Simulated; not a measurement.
# The complex V_Br-H2 in KBr (Fm-3m) at charge −1

How does the lattice of KBr (Fm-3m) respond to V_Br-H2 at charge −1, and which states lie at the filling edge? The model is a cell of 54 host atoms with 1 Br taken out and 2 H put in.

Calculated with an electronic-structure code; plane-wave PAW DFT, PBEsol and r2SCAN; relaxation and single points of a defect supercell at fixed charge in a uniform background.

## 1. Starting point

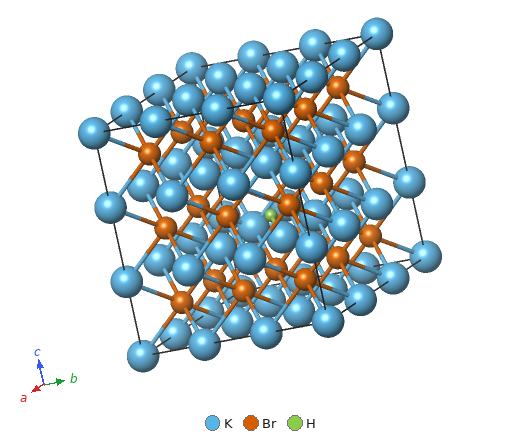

The cell as given, slightly off an axis (potassium blue, bromine orange, hydrogen green). Bonds to atoms that aren't drawn are left out. Some periodic images of atoms are drawn too.

The cell holds 55 atoms: 27 K, 26 Br and 2 H. Its edges and angles: a = 13.895 Å, b = 13.895 Å, c = 13.895 Å, α = 60.0°, β = 60.0°, γ = 60.0°. It derives from KBr (space group Fm-3m). Nearest the centre at fractional (0.500, 0.500, 0.500): H55 at 1.59 Å, H54 at 1.59 Å, K46 at 3.27 Å, K34 at 3.27 Å, K50 at 3.27 Å, K28 at 3.27 Å, K44 at 3.27 Å, K32 at 3.27 Å. The cell carries charge −1.

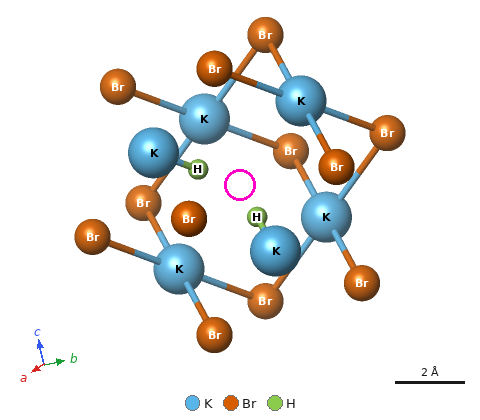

The atoms within 5 Å of the centre. A ring marks the centre wherever it is empty. Bonds to atoms that aren't drawn are left out.

The host's dielectric constants go in as inputs: 2.62 for the electrons alone, 5.31 with the ions, from a response run on this crystal (DFPT, PBEsol) at that run's own cell.

The cell's shortest repeat is 13.9 Å.

## 2. Relaxation, PBEsol

Random displacements of about 0.05 Å break the site symmetry at the start, so that the relaxation can reach a distorted minimum if there is one. Forces are taken at one point at (¼, ¼, ¼). The cell holds 1 electron more than the neutral one, with a uniform background that keeps it neutral on the whole.

qm1.relax/input.yaml reads:

```yaml
crystal:
  lattice:
    - [0.0, 9.82489774, 9.82489774]
    - [9.82489774, 0.0, 9.82489774]
    - [9.82489774, 9.82489774, 0.0]
  atoms:
    - { symbol: K, position: [0.0, 0.0, 0.0] }
    - { symbol: Br, position: [0.16666667, 0.16666667, 0.16666667] }
    - { symbol: K, position: [0.0, 0.0, 0.33333333] }
    - { symbol: Br, position: [0.16666667, 0.16666667, 0.5] }
    - { symbol: K, position: [0.0, 0.0, 0.66666667] }
    - { symbol: Br, position: [0.16666667, 0.16666667, 0.83333333] }
    - { symbol: K, position: [0.0, 0.33333333, 0.0] }
    - { symbol: Br, position: [0.16666667, 0.5, 0.16666667] }
    - { symbol: K, position: [0.0, 0.33333333, 0.33333333] }
    - { symbol: Br, position: [0.16666667, 0.5, 0.5] }
    - { symbol: K, position: [0.0, 0.33333333, 0.66666667] }
    - { symbol: Br, position: [0.16666667, 0.5, 0.83333333] }
    - { symbol: K, position: [0.0, 0.66666667, 0.0] }
    - { symbol: Br, position: [0.16666667, 0.83333333, 0.16666667] }
    - { symbol: K, position: [0.0, 0.66666667, 0.33333333] }
    - { symbol: Br, position: [0.16666667, 0.83333333, 0.5] }
    - { symbol: K, position: [0.0, 0.66666667, 0.66666667] }
    - { symbol: Br, position: [0.16666667, 0.83333333, 0.83333333] }
    - { symbol: K, position: [0.33333333, 0.0, 0.0] }
    - { symbol: Br, position: [0.5, 0.16666667, 0.16666667] }
    - { symbol: K, position: [0.33333333, 0.0, 0.33333333] }
    - { symbol: Br, position: [0.5, 0.16666667, 0.5] }
    - { symbol: K, position: [0.33333333, 0.0, 0.66666667] }
    - { symbol: Br, position: [0.5, 0.16666667, 0.83333333] }
    - { symbol: K, position: [0.33333333, 0.33333333, 0.0] }
    - { symbol: Br, position: [0.5, 0.5, 0.16666667] }
    - { symbol: K, position: [0.33333333, 0.33333333, 0.33333333] }
    - { symbol: K, position: [0.33333333, 0.33333333, 0.66666667] }
    - { symbol: Br, position: [0.5, 0.5, 0.83333333] }
    - { symbol: K, position: [0.33333333, 0.66666667, 0.0] }
    - { symbol: Br, position: [0.5, 0.83333333, 0.16666667] }
    - { symbol: K, position: [0.33333333, 0.66666667, 0.33333333] }
    - { symbol: Br, position: [0.5, 0.83333333, 0.5] }
    - { symbol: K, position: [0.33333333, 0.66666667, 0.66666667] }
    - { symbol: Br, position: [0.5, 0.83333333, 0.83333333] }
    - { symbol: K, position: [0.66666667, 0.0, 0.0] }
    - { symbol: Br, position: [0.83333333, 0.16666667, 0.16666667] }
    - { symbol: K, position: [0.66666667, 0.0, 0.33333333] }
    - { symbol: Br, position: [0.83333333, 0.16666667, 0.5] }
    - { symbol: K, position: [0.66666667, 0.0, 0.66666667] }
    - { symbol: Br, position: [0.83333333, 0.16666667, 0.83333333] }
    - { symbol: K, position: [0.66666667, 0.33333333, 0.0] }
    - { symbol: Br, position: [0.83333333, 0.5, 0.16666667] }
    - { symbol: K, position: [0.66666667, 0.33333333, 0.33333333] }
    - { symbol: Br, position: [0.83333333, 0.5, 0.5] }
    - { symbol: K, position: [0.66666667, 0.33333333, 0.66666667] }
    - { symbol: Br, position: [0.83333333, 0.5, 0.83333333] }
    - { symbol: K, position: [0.66666667, 0.66666667, 0.0] }
    - { symbol: Br, position: [0.83333333, 0.83333333, 0.16666667] }
    - { symbol: K, position: [0.66666667, 0.66666667, 0.33333333] }
    - { symbol: Br, position: [0.83333333, 0.83333333, 0.5] }
    - { symbol: K, position: [0.66666667, 0.66666667, 0.66666667] }
    - { symbol: Br, position: [0.83333333, 0.83333333, 0.83333333] }
    - { symbol: H, position: [0.580666, 0.419334, 0.580666] }
    - { symbol: H, position: [0.580666, 0.580666, 0.419334] }
  host:
    repeats: [3, 3, 3]
    atoms:
      - { symbol: K, position: [0.0, 0.0, 0.0] }
      - { symbol: Br, position: [0.5, 0.5, 0.5] }
total_charge: -1
basis:
  ecutwfc: 420
  xc_grid: 2
hamiltonian:
  xc: pbesol
  pseudopotentials: { kind: paw, paw: { folder: soft_1 }, xc_functional: pbe }
kpoints:
  mp_grid: { grid: [1, 1, 1], shift: [0.25, 0.25, 0.25] }
scf:
  occupations: { method: fixed }
  max_iter: 60
output:
  forces: true
  charged_corrections:
    epsilon: 2.62
    static_epsilon: 5.31
    defect_position: [0.5, 0.5, 0.5]
relax:
  f_tol: 0.02
  max_steps: 80
  random_displacement: { amplitude: 0.05, seed: 2494 }
checkpoint:
  write: "../qm1.relax.run"
  compress: false
  write_wavefunctions: true
  write_every: 100000
```

Command:

```bash
> dft run input.yaml --threads 4 --pin off --max-ram 15073MiB --backend cpu --events-out ev --progress --plain --runs-dir out
```

Numbers of over 12 decimals in the logs are rounded to 6 here.

The log of the run:

```text
[... repeated set-up lines and file paths are left out, and long positions are rounded to six places ...]
Engine: dft, aarch64-unknown-linux-gnu
Pseudopotentials: kind: paw
Pseudopotential: K, paw, valence charge 9, recommended cutoff 420 eV (normal), soft_1/K.paw
Pseudopotential: Br, paw, valence charge 7, recommended cutoff 420 eV (normal), soft_1/Br.paw
Pseudopotential: H, paw, valence charge 1, recommended cutoff 420 eV (normal), soft_1/H.paw
Functional definition: PBEsol
  exchange = pbesol_x
  correlation = pbesol_c
Crystal: 55 atoms, lattice volume = 1896.768 Å³
Basis set: ecut = 420 eV, 37117 PW (Γ), exchange–correlation on 192×192×192 points (8 copies of the dense FFT grid, shifted against one another)
Bands: 269, of which v1, the nominal top of the filled ones, is band 214 counted from 1 (213 counted from 0)
Symmetry: 1 space group operations
k-points: 1
Non-local potential: K, projectors of the file, l = 0: 3, l = 1: 2, l = 2: 2
Non-local potential: Br, projectors of the file, l = 0: 2, l = 1: 2, l = 2: 2
Non-local potential: H, projectors of the file, l = 0: 2, l = 1: 1
PAW form: soft (Blöchl's): semilocal exchange-correlation on the pseudo side does not see the compensation charge
PAW frozen core: K, regenerated for the run's functional, and the local potential with it (the file was generated under x = pbe(κ = 0.804, μ = 0.219515), c = pbe(β = 0.066725))
PAW frozen core: Br, regenerated for the run's functional, and the local potential with it (the file was generated under x = pbe(κ = 0.804, μ = 0.219515), c = pbe(β = 0.066725))
PAW one-centre angular grid: K, 110 points (default); XC on 64 Gauss nodes
PAW one-centre angular grid: Br, 110 points (default); XC on 64 Gauss nodes
PAW one-centre angular grid: H, 110 points (default); XC on 64 Gauss nodes
Initial density: superposition of atomic densities (chi_scale 0.1, normalization cell, long waves kept (reshape's long-wave potential 0.18 eV rms))
Initial wavefunctions: pseudopotential atomic-orbital guess
Functional: x = pbesol(κ = 0.804, μ = 0.123457), c = pbesol(β = 0.046)
SCF iter   1: F=—  HF=-112216.500777 eV  |F-HF|=—  |Δ(HF+E_count)|=         —  Δρ=3.84e-2  dr2=5.63e1  ethr=3.10e-3  ⟨swp⟩=7.0  Hψ=779  notcnv=0  defer=52
preconditioner: auto → Resta (q_TF=auto, 2.129 Å⁻¹)  ε∞=2.4  [insulator: Δε(μ)=3.049 eV  Ē_g=14.141 eV  n_scr=330 (ndim 8)  ℏωp=16.5 eV  f_vac=0.000  ε∞_Penn≈2.4]
SCF iter   2: F=—  HF=-112195.824717 eV  |F-HF|=—  |Δ(HF+E_count)|=    2.07e1  Δρ=1.16e-2  dr2=6.70e0  ethr=3.10e-3  ⟨swp⟩=4.0  Hψ=511  notcnv=0  defer=53
SCF iter   3: F=—  HF=-112193.931201 eV  |F-HF|=—  |Δ(HF+E_count)|=    1.89e0  Δρ=1.40e-2  dr2=1.01e1  ethr=1.57e-3  ⟨swp⟩=4.0  Hψ=601  notcnv=0  defer=53
SCF iter   4: F=—  HF=-112193.904461 eV  |F-HF|=—  |Δ(HF+E_count)|=   2.67e-2  Δρ=5.50e-3  dr2=1.87e0  ethr=1.57e-3  ⟨swp⟩=2.0  Hψ=290  notcnv=0  defer=53
SCF iter   5: F=—  HF=-112193.902206 eV  |F-HF|=—  |Δ(HF+E_count)|=   2.26e-3  Δρ=4.87e-3  dr2=1.54e0  ethr=4.36e-4  ⟨swp⟩=2.0  Hψ=287  notcnv=0  defer=53
SCF iter   6: F=—  HF=-112193.836419 eV  |F-HF|=—  |Δ(HF+E_count)|=   6.58e-2  Δρ=4.14e-3  dr2=1.20e0  ethr=3.59e-4  ⟨swp⟩=2.0  Hψ=223  notcnv=0  defer=53
SCF iter   7: F=—  HF=-112193.711538 eV  |F-HF|=—  |Δ(HF+E_count)|=   1.25e-1  Δρ=3.26e-3  dr2=7.84e-1  ethr=2.81e-4  ⟨swp⟩=2.0  Hψ=290  notcnv=0  defer=53
SCF iter   8: F=—  HF=-112193.599155 eV  |F-HF|=—  |Δ(HF+E_count)|=   1.12e-1  Δρ=2.42e-3  dr2=4.36e-1  ethr=1.83e-4  ⟨swp⟩=2.0  Hψ=223  notcnv=0  defer=53
SCF iter   9: F=—  HF=-112193.597744 eV  |F-HF|=—  |Δ(HF+E_count)|=   1.41e-3  Δρ=1.09e-2  dr2=8.95e0  ethr=1.02e-4  ⟨swp⟩=3.0  Hψ=376  notcnv=0  defer=53  recentre
SCF iter  10: F=—  HF=-112193.570663 eV  |F-HF|=—  |Δ(HF+E_count)|=   2.71e-2  Δρ=2.13e-3  dr2=3.41e-1  ethr=1.02e-4  ⟨swp⟩=3.0  Hψ=310  notcnv=0  defer=53
[...]
SCF iter  54: F=—  HF=-112193.489146 eV  |F-HF|=—  |Δ(HF+E_count)|=   1.62e-3  Δρ=6.98e-4  dr2=3.20e-2  ethr=3.37e-6  ⟨swp⟩=2.0  Hψ=221  notcnv=0  defer=52
SCF iter  55: F=—  HF=-112193.489021 eV  |F-HF|=—  |Δ(HF+E_count)|=   1.25e-4  Δρ=1.93e-4  dr2=3.47e-3  ethr=3.37e-6  ⟨swp⟩=1.0  Hψ=219  notcnv=0  defer=52
SCF iter  56: F=—  HF=-112193.488627 eV  |F-HF|=—  |Δ(HF+E_count)|=   3.94e-4  Δρ=3.11e-4  dr2=8.57e-3  ethr=8.10e-7  ⟨swp⟩=1.0  Hψ=269  notcnv=0  defer=52
SCF iter  57: F=—  HF=-112193.488624 eV  |F-HF|=—  |Δ(HF+E_count)|=   2.42e-6  Δρ=3.10e-4  dr2=8.55e-3  ethr=8.10e-7  ⟨swp⟩=1.0  Hψ=219  notcnv=0  defer=52
SCF iter  58: F=—  HF=-112193.488624 eV  |F-HF|=—  |Δ(HF+E_count)|=   3.25e-7  Δρ=3.26e-4  dr2=9.34e-3  ethr=8.10e-7  ⟨swp⟩=1.0  Hψ=492  notcnv=0
SCF iter  59: F=—  HF=-112193.488507 eV  |F-HF|=—  |Δ(HF+E_count)|=   1.17e-4  Δρ=1.61e-4  dr2=2.23e-3  ethr=8.10e-7  ⟨swp⟩=1.0  Hψ=493  notcnv=0
SCF iter  60: F=—  HF=-112193.488680 eV  |F-HF|=—  |Δ(HF+E_count)|=   1.73e-4  Δρ=4.22e-4  dr2=1.34e-2  ethr=5.21e-7  ⟨swp⟩=1.0  Hψ=493  notcnv=0  recentre
Error: did not converge after 60 iterations: dr2 = 1.34e-2 (threshold 1.00e-5), under the density mixer `msr1`, which `scf.mixing.algorithm: auto` chose by the deck's other keys (type `scf.mixing.algorithm: msr1` to keep it); [...]
```

The job ended after 75 s (4 threads of Arm Neoverse V1, shared host; peak memory 2.6 GiB).

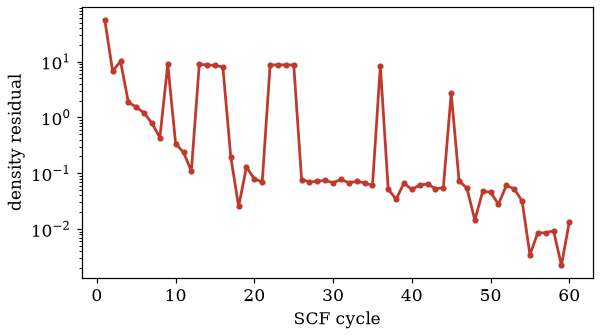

Residual by cycle in this run.

No converged result was reached; the numbers in the log don't describe the system.

After 60 cycles the residual stands at 0.013, against 0.077 at cycle 31 and a least value of 0.0022. The cap of 60 cycles in the input ended the loop.

The program's message: “Error: did not converge after 60 iterations: dr2 = 1.34e-2 (threshold 1.00e-5), under the density mixer `msr1`, which `scf.mixing.algorithm: auto` chose by the deck's other keys (type `scf.mixing.algo …”

(Continued in part 2 of 3.)

[Logs are printed without paths, hosts, clocks, repeated set-up lines and the standing remarks that a program may print on its own settings, such as how far it seeks lower states.]

[Hosts, paths, dates, database ids (printed as entryN), source tags and the programs' standing remarks are cut or masked in the printed files.]

[A defect's name tells the site on which it was built; relaxed atoms can leave that site.]

[For some hosts the program warned that the k-mesh of the response run may be too coarse for force constants and the static dielectric constant; such warnings are not shown here.]
